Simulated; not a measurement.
# Si on the Mg site in MgO: how the atoms around it move

Si on the Mg site in MgO, a crystal with space group Fm3̄m: charge state +2, in a supercell of 54 atoms. The atoms were relaxed with r²SCAN.

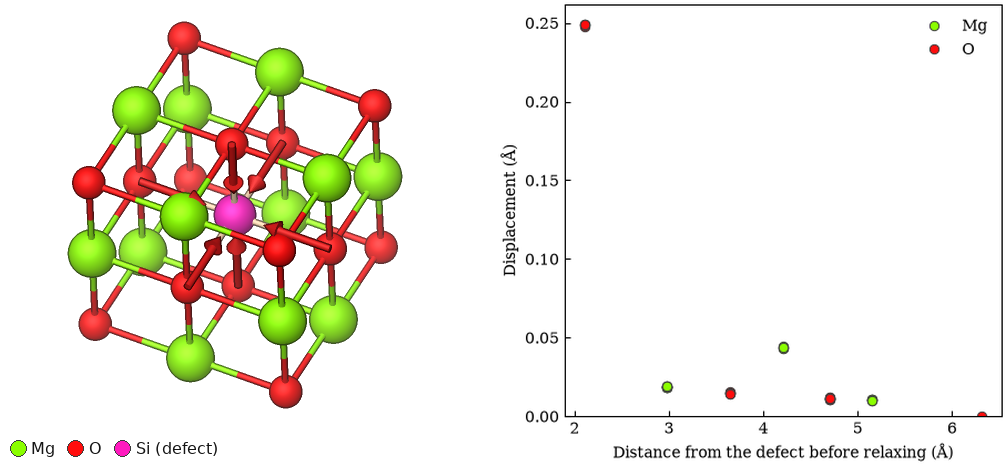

Left: the surroundings of the defect before relaxing, with arrows 6 times as long as the displacements. Right: how far each other atom moves.

The nearest neighbours of the Si atom are six O. Their distance from it shrinks from 2.10 to 1.86 Å on average. The largest displacement of another atom is 0.25 Å; beyond 4.5 Å, half the shortest distance between a defect and its periodic image, no atom moves by more than 0.02 Å.

The run (relaxation of atoms, r2SCAN, Mg26SiO27, 54 atoms, charge +2, k-mesh 1×1×1, cutoff 500 eV) took 69 s on 4 threads of Arm Neoverse V1, shared host.
